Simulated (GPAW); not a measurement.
# Local fields in the response of BaS

BaS, cubic, space group Fm3̄m (No. 225), with a = 6.388 Å. The response was computed with revPBE in GPAW, with local fields in the random-phase approximation (RPA), on a mesh of 16 × 16 × 16 k-points, with Lorentzian lines of 0.20 eV full width, widened afterwards by a Gaussian of 0.26 eV to dampen the ripples of the k-mesh.

An outer field makes the electrons answer unevenly within the cell, and that unevenness acts back on them. Leaving it out gives the dashed curve.

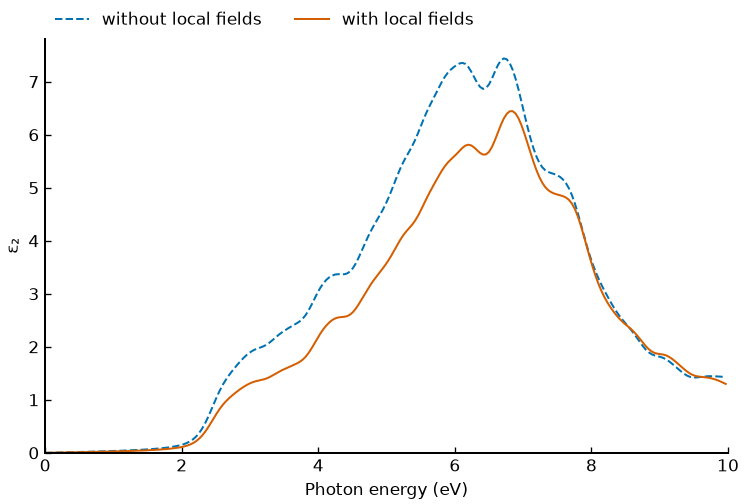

Local fields take the electrons' dielectric constant ε∞ from 5.05 to 4.32, a change of −14.5 %. Over the range shown they shrink the area under ε₂ by 17 %. The tallest peak of ε₂ stays near 6.8 eV while its height goes from 7.44 to 6.44.

Small bumps, above all near the onset, can be left over from the k-mesh. Excitons are missing, so measured absorption is stronger near its onset. The gap of revPBE is as a rule too small: direct transitions that show just above it here may need more energy in the real crystal.

Wall times in the study that this comes from, which may hold more runs than are used here (GPAW, revPBE, BaS, 2 atoms, cutoff 400 eV), all on 1 thread of Arm Neoverse V2, shared host:

| run | k-mesh | local-field cutoff | wall time |
| --- | --- | --- | --- |
| SCF | 6×6×6 | – | 4.4 s |
| states at fixed density | 16×16×16 | – | 60 s |
| dielectric function | 16×16×16 | 50 eV | 10 s |

Each time is that of one step. Some steps read the files of earlier runs, which need not all be listed here.
